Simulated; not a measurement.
# Run report: AlCu3, single-point calculation (part 1 of 2)

AlCu3 (Fm-3m, 24 atoms in the cell), computed with DFT PBEsol, scalar-relativistic, plane waves, PAW, no spin polarisation.

The structure derives from a Materials Project entry. It belongs to a series of runs on one base structure; here: the relaxed cell repeated 6 times, on the trajectory's mesh. Figures and captions count atoms from 1; the log counts them from 0 in places.

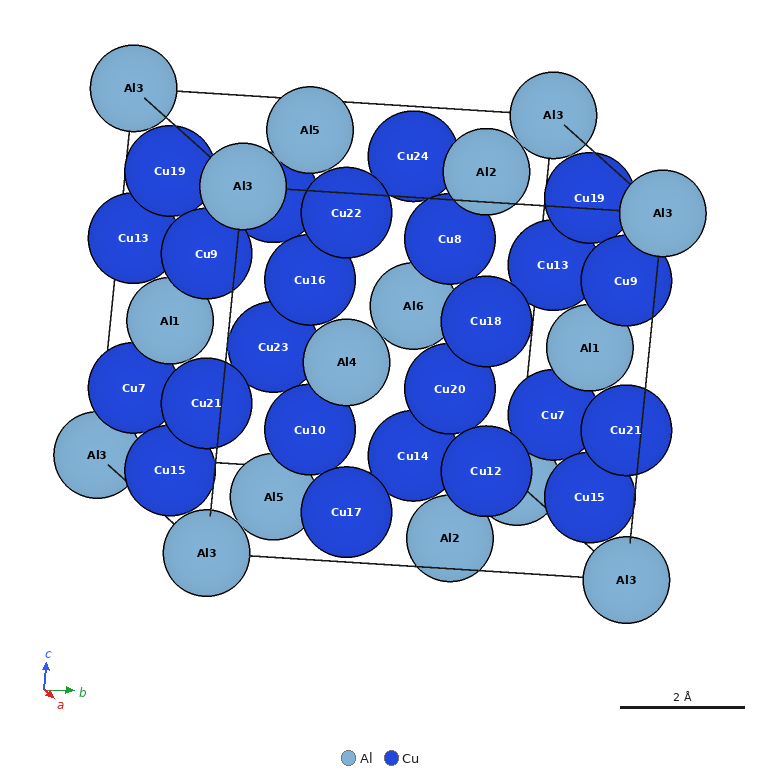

Fig. 1: The structure as given in the input (spheres-only view of the cell of the calculation, seen slightly off an axis; atoms are numbered from 1 in the order of the input). An atom can appear more than once, as a periodic image.

**Input**
```yaml
crystal:
  lattice:
    - [-5.7669409551, 2.8834704775, 2.8834704775]
    - [-2.8834704775, 5.7669409551, -2.8834704775]
    - [-5.7669409551, -2.8834704775, -2.8834704775]
  atoms:
    - { symbol: Al, position: [0.5, 0.0, 0.5] }
    - { symbol: Al, position: [0.6666666667, 0.6666666667, 1.0] }
    - { symbol: Al, position: [0.0, 0.0, 0.0] }
    - { symbol: Al, position: [0.8333333333, 0.3333333333, 0.5] }
    - { symbol: Al, position: [0.3333333333, 0.3333333333, 0.0] }
    - { symbol: Al, position: [0.1666666667, 0.6666666667, 0.5] }
    - { symbol: Cu, position: [0.25, 0.0, 0.25] }
    - { symbol: Cu, position: [0.4166666667, 0.6666666667, 0.75] }
    - { symbol: Cu, position: [0.75, 0.0, 0.75] }
    - { symbol: Cu, position: [0.5833333333, 0.3333333333, 0.25] }
    - { symbol: Cu, position: [0.0833333333, 0.3333333333, 0.75] }
    - { symbol: Cu, position: [0.9166666667, 0.6666666667, 0.25] }
    - { symbol: Cu, position: [0.125, 0.0, 0.625] }
    - { symbol: Cu, position: [0.2916666667, 0.6666666667, 0.125] }
    - { symbol: Cu, position: [0.625, 0.0, 0.125] }
    - { symbol: Cu, position: [0.4583333333, 0.3333333333, 0.625] }
    - { symbol: Cu, position: [0.9583333333, 0.3333333333, 0.125] }
    - { symbol: Cu, position: [0.7916666667, 0.6666666667, 0.625] }
    - { symbol: Cu, position: [0.375, 0.0, 0.875] }
    - { symbol: Cu, position: [0.5416666667, 0.6666666667, 0.375] }
    - { symbol: Cu, position: [0.875, 1.0, 0.375] }
    - { symbol: Cu, position: [0.7083333333, 0.3333333333, 0.875] }
    - { symbol: Cu, position: [0.2083333333, 0.3333333333, 0.375] }
    - { symbol: Cu, position: [0.0416666667, 0.6666666667, 0.875] }
  symmetry: { detect: false }
basis:
  ecutwfc: 420
kpoints:
  mp_grid: { grid: [4, 4, 4], shift: [0.5, 0.5, 0.5] }
hamiltonian:
  xc: pbesol
scf:
  occupations: { method: gaussian, width: 0.1 }
output:
  forces: true
  stress: true
  eigenvalues: true
```

Run as:
```bash
dft run input.yaml --threads 4 --pin off --max-ram 9216MiB --backend cpu --events-out ev --progress --plain --runs-dir out
```

**The program's output**
```
Engine: dft, x86_64-unknown-linux-gnu
Pseudopotentials: kind: paw
Pseudopotential: Al, paw, valence charge 3, recommended cutoff 420 eV (normal), Al.paw
Pseudopotential: Cu, paw, valence charge 19, recommended cutoff 420 eV (normal), Cu.paw
Functional definition: PBEsol
  exchange = pbesol_x
  correlation = pbesol_c
Crystal: 24 atoms, lattice volume = 287.692 Å³
Basis set: ecut = 420 eV, 5643 PW (Γ), exchange–correlation on 96×96×96 points (8 copies of the dense FFT grid, shifted against one another)
Bands: 216, of which v1, the nominal top of the filled ones, is band 180 counted from 1 (179 counted from 0)
Symmetry: 1 space group operations
k-points: 32 of 64 (time reversal used)
Non-local potential: Al, projectors of the file, l = 0: 2, l = 1: 2, l = 2: 1
Non-local potential: Cu, projectors of the file, l = 0: 3, l = 1: 2, l = 2: 3, l = 3: 1
PAW form: soft (Blöchl's): semilocal exchange-correlation on the pseudo side does not see the compensation charge
PAW frozen core: Al, regenerated for the run's functional, and the local potential with it (the file was generated under x = pbe(κ = 0.804, μ = 0.2195149727645171), c = pbe(β = 0.06672455060314922))
PAW frozen core: Cu, regenerated for the run's functional, and the local potential with it (the file was generated under x = pbe(κ = 0.804, μ = 0.2195149727645171), c = pbe(β = 0.06672455060314922))
PAW one-centre angular grid: Al, 110 points (default); XC on 64 Gauss nodes
PAW one-centre angular grid: Cu, 590 points (default); XC on 64 Gauss nodes
Initial density: superposition of atomic densities (neutral atoms: chi_scale 0, normalization atom), corrected by the library's trained network
Initial wavefunctions: pseudopotential atomic-orbital guess
Functional: x = pbesol(κ = 0.804, μ = 0.12345679012345678), c = pbesol(β = 0.046)
SCF iter   1: F=—  HF=-121749.552428 eV  |F-HF|=—  |Δ(HF+E_count)|=         —  Δρ=1.32e-2  dr2=2.48e-1  ethr=1.77e-3  ⟨swp⟩=5.0  Hψ=24717  notcnv=0  defer=220
preconditioner: auto → Kerker (q_TF=auto, 2.832 Å⁻¹)  [metal: Δε(μ)=0.022 eV  Ē_g=8.755 eV  σ=0.100 eV  W_gap=0.12  n_scr=116 (ndim 8)  ℏωp=32.2 eV  f_vac=0.000  D(μ)=6.08/eV (n_scr^D=38)]
SCF iter   2: F=—  HF=-121749.493865 eV  |F-HF|=—  |Δ(HF+E_count)|=   5.86e-2  Δρ=1.05e-3  dr2=3.65e-3  ethr=6.89e-5  ⟨swp⟩=2.0  Hψ=11284  notcnv=0  defer=884
SCF iter   3: F=—  HF=-121749.491104 eV  |F-HF|=—  |Δ(HF+E_count)|=   2.76e-3  Δρ=1.37e-3  dr2=3.70e-3  ethr=1.01e-6  ⟨swp⟩=2.0  Hψ=11183  notcnv=0  defer=884
SCF iter   4: F=—  HF=-121749.489923 eV  |F-HF|=—  |Δ(HF+E_count)|=   1.18e-3  Δρ=3.48e-4  dr2=3.58e-4  ethr=1.01e-6  ⟨swp⟩=2.0  Hψ=9451  notcnv=0  defer=884
SCF iter   5: F=—  HF=-121749.489844 eV  |F-HF|=—  |Δ(HF+E_count)|=   7.93e-5  Δρ=2.67e-4  dr2=2.03e-4  ethr=9.96e-8  ⟨swp⟩=2.2  Hψ=10953  notcnv=0  defer=884
SCF iter   6: F=—  HF=-121749.489690 eV  |F-HF|=—  |Δ(HF+E_count)|=   1.53e-4  Δρ=5.00e-5  dr2=1.12e-5  ethr=5.65e-8  ⟨swp⟩=2.0  Hψ=9454  notcnv=0  defer=884
SCF iter   7: F=—  HF=-121749.490223 eV  |F-HF|=—  |Δ(HF+E_count)|=   5.33e-4  Δρ=1.26e-5  dr2=6.82e-7  ethr=3.10e-9  ⟨swp⟩=2.0  Hψ=9466  notcnv=0  defer=884
SCF iter   8: F=-121749.490223 eV  HF=-121749.490223 eV  |F-HF|=2.95e-8  |Δ(HF+E_count)|=   1.92e-7  Δρ=3.84e-6  dr2=4.37e-8  ethr=2.78e-11  ⟨swp⟩=8.9  Hψ=30268  notcnv=0
SCF 1 converged in 8 iterations: F = -121749.490223 eV  dr2 = 4.37e-8
  greatest PAW one-centre occupation: 1.000 electrons in one spin orbital (limit 2), on the Cu atom at site 9 (counted from 0), in its partial waves of l = 0
```

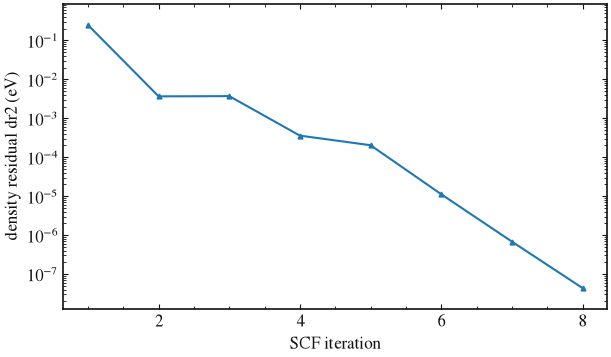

Fig. 2: Convergence of the self-consistent field: density residual dr2 against the SCF iteration. The residual falls almost steadily, with no more than small rises.

```
SCF converged after 8 iterations
Free energy (F): -121749.490223 eV
Harris-Foulkes:  -121749.490223 eV  (|F-HF|=2.95e-8)
Internal energy: -121749.459727 eV  (E = F + TS)
E sigma→0 (E₀):  -121749.474975 eV
Entropy (-TS):   -0.030496 eV (-1.271 meV/atom)
Fermi energy:    15.422712 eV
--- Per-component energies (eV) ---
  E_band       = -6915.873524
  E_kinetic    = 5559.008708
  E_local      = -83169.009082  (includes V_loc(G=0)·N_el)
  E_nonlocal   = 7089.819139
  E_hartree    = 36979.449913
  E_xc         = -1853.803720
  E_vxc        = -2271.739762  (∫ρ·V_xc dr)
  E_paw        = -31986.693270  (= ΣΔE_a)
  E_vpaw       = -8082.870843  (= ΣTr[D̂ρ^β])
  E_aug_tail   = 0.004690  (compensation charges beyond the density's cutoff)
  E_ewald      = -54372.062578
  E_core_change = 3.826474  (= ΣΔE_core)
  E_smearing   = -0.030496  (= −TS)
  E_closure    = -0.000000  (closes the sum)
  Σ components = -121749.490223   (vs F -121749.490223, Δ=0.00e0)
--- Forces (eV/Å), atoms counted from 1 ---
  atom   1  Al     0.00000005     0.00000002    -0.00000008
  atom   2  Al     0.00000003    -0.00000017    -0.00000011
  atom   3  Al    -0.00000010     0.00000010    -0.00000010
  atom   4  Al     0.00000006    -0.00000003     0.00000001
  atom   5  Al    -0.00000007    -0.00000001    -0.00000000
  atom   6  Al     0.00000004     0.00000007     0.00000019
  atom   7  Cu     0.00000002    -0.00000000    -0.00000003
  atom   8  Cu    -0.00000001     0.00000001     0.00000002
  atom   9  Cu     0.00000001    -0.00000001     0.00000004
  atom  10  Cu    -0.00000002    -0.00000002     0.00000001
  atom  11  Cu     0.00000001     0.00000001    -0.00000002
  atom  12  Cu     0.00000001    -0.00000002    -0.00000000
  atom  13  Cu     0.00717251     0.00434890    -0.00438824
  atom  14  Cu     0.00717245     0.00434878    -0.00438823
  atom  15  Cu     0.00717253     0.00434882    -0.00438831
  atom  16  Cu     0.00717251     0.00434879    -0.00438817
  atom  17  Cu     0.00717255     0.00434877    -0.00438823
  atom  18  Cu     0.00717257     0.00434883    -0.00438824
  atom  19  Cu    -0.00717255    -0.00434884     0.00438822
  atom  20  Cu    -0.00717248    -0.00434881     0.00438828
  atom  21  Cu    -0.00717250    -0.00434876     0.00438826
  atom  22  Cu    -0.00717253    -0.00434886     0.00438818
  atom  23  Cu    -0.00717252    -0.00434874     0.00438832
  atom  24  Cu    -0.00717254    -0.00434884     0.00438827
  max |Σ_I F_I| component: 4.62e-8 eV/Å
--- Stress (GPa, compression-positive) ---
        0.217695      -0.403184       0.403970
       -0.403184       0.329730       0.364154
        0.403970       0.364154      -0.389743
  P = ⅓ Tr σ = 0.0526 GPa (0.526 kbar)
--- Band table (eV; the first three rows and the last of 32) ---
  k-point 0: bands = ["-97.5301", "-97.5289", "-97.5289", "-97.5289", "-97.5289", "-97.5288", "-97.5287", "-97.5287", "-97.5286", "-97.5286", "-97.5286", "-97.5277", "-97.2124", "-97.2124", "-97.2124", "-97.2124", "-97.2123", "-97.2122", "-55.0609", "-55.0600", "-55.0593", "-55.0586", "-55.0583", "-55.0582", "-55.0570", "-55.0569", "-55.0568", "-55.0558", "-55.0555", "-55.0539", "-55.0538", "-55.0538", "-55.0533", "-55.0525", "-55.0518", "-55.0509", "-55.0501", "-55.0498", "-55.0494", "-55.0478",
      "-55.0477", "-55.0476", "-55.0473", "-55.0453", "-55.0452", "-55.0452", "-55.0438", "-55.0438", "-55.0436", "-55.0434", "-55.0427", "-55.0419", "-55.0414", "-55.0413", "-54.7370", "-54.7365", "-54.7365", "-54.7363", "-54.7360", "-54.7360", "-54.7310", "-54.7309", "-54.7306", "-54.7303", "-54.7299", "-54.7295", "-54.7293", "-54.7289", "-54.7289", "-54.7285", "-54.7284", "-54.7284", "4.7531", "7.4343", "7.9513", "8.0155", "8.3188", "8.3484", "8.4703", "8.9531",
      "8.9664", "8.9907", "9.2126", "9.8984", "9.9356", "10.1124", "10.1514", "10.4383", "10.5592", "10.6085", "10.6388", "10.6900", "10.7034", "10.7140", "10.7441", "10.7606", "10.7845", "10.7867", "10.9823", "11.0992", "11.1508", "11.1589", "11.2406", "11.2415", "11.2539", "11.2604", "11.2706", "11.2845", "11.3103", "11.4614", "11.4804", "11.4988", "11.5120", "11.5290", "11.5322", "11.5679", "11.5684", "11.5879", "11.5922", "11.6625",
      "11.6970", "11.7067", "11.7250", "11.7273", "11.7426", "11.7776", "11.8174", "11.8727", "11.8862", "11.8888", "11.9280", "11.9392", "11.9564", "12.0000", "12.0001", "12.0370", "12.0801", "12.0854", "12.1680", "12.1989", "12.2284", "12.5157", "12.5548", "12.5604", "12.6646", "12.7076", "12.7274", "12.7312", "12.7633", "12.7657", "12.7854", "12.7859", "12.7951", "12.8053", "12.8101", "12.8351", "12.8905", "12.9060", "12.9066", "12.9075",
      "12.9275", "12.9482", "12.9535", "12.9575", "12.9715", "13.0003", "13.0132", "13.0213", "13.1400", "13.1558", "13.1856", "13.2545", "13.2696", "13.7796", "13.8885", "14.0751", "14.1917", "14.3855", "14.8348", "15.0270", "15.7084", "16.9611", "17.2713", "17.7984", "17.9787", "17.9974", "18.3533", "18.4550", "18.5635", "18.8603", "18.9382", "18.9777", "19.3809", "19.8471", "20.1048", "20.2643", "20.7714", "20.9461", "21.0601", "21.4022",
      "21.4662", "21.5598", "21.6100", "21.6102", "21.7180", "22.1954", "22.2291", "22.2905", "22.5746", "22.6094", "23.0868", "23.1852", "23.3452", "23.5591", "23.7810", "24.3863"]
```

Timing: the PBEsol single point behind this (24 atoms in its input) needed 99 s of wall time on 4 threads of Intel Xeon at 2.5 GHz (Skylake/Cascade Lake), with a peak memory of 2.4 GiB. The host was shared with other jobs. The program was a development build.
